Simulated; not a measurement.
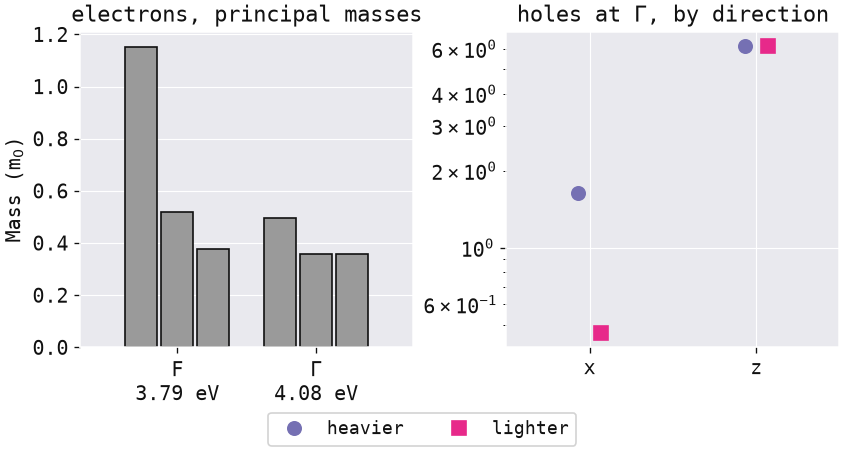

Effective masses at the band extrema of RbLuO$_{2}$, space group R-3m, 4 atoms in the primitive cell, in a cell relaxed beforehand (a = 3.400 Å, c = 19.463 Å (hexagonal axes)), in units of the free-electron mass, from finite differences of the levels. Left, the three principal masses of each conduction valley, with its energy above the valence top; right, the masses of the bands that meet at the valence top.

Level of theory: r2SCAN, built-in PAW set, no spin polarisation, no spin-orbit coupling, 8×8×8 k mesh, 500 eV cutoff.

**What are the masses of the lowest valley?**

It lies at F, 3.79 eV above the valence top, with principal masses 1.15, 0.52 and 0.376. Its 3 equivalent valleys give a density-of-states mass N^(2/3) (m1 m2 m3)^(1/3) = 1.27.

**How do the hole masses depend on direction?**

Along x (in the plane) 1.63 and 0.464; along z (along c) 6.15 and 6.15.

| valley | energy (eV) | valleys | m1 | m2 | m3 |
| --- | --- | --- | --- | --- | --- |
| F | 3.79 | 3 | 1.15 | 0.52 | 0.376 |
| Γ | 4.08 | 1 | 0.495 | 0.356 | 0.356 |

Spin-orbit coupling is left out, which matters for Lu. The PAW data sets were made with another functional. LDA, GGA and most meta-GGA functionals understate gaps. Semilocal functionals put the filled 4f levels of Lu too high. Without spin-orbit coupling the bands that meet at the top aren't the heavy and light holes of experiment. An understated gap makes light masses too light.

Time and hardware: the run behind this (4 atoms in its input) took 16 s of wall time on one thread of Intel Xeon Platinum 8488C (Sapphire Rapids), with a peak memory of 0.54 GiB. Launch command: `dft run input.yaml --threads 1 --pin off --max-ram 3072MiB --backend cpu --events-out ev --progress --plain --runs-dir out`. The host was shared, and the program was a development build.
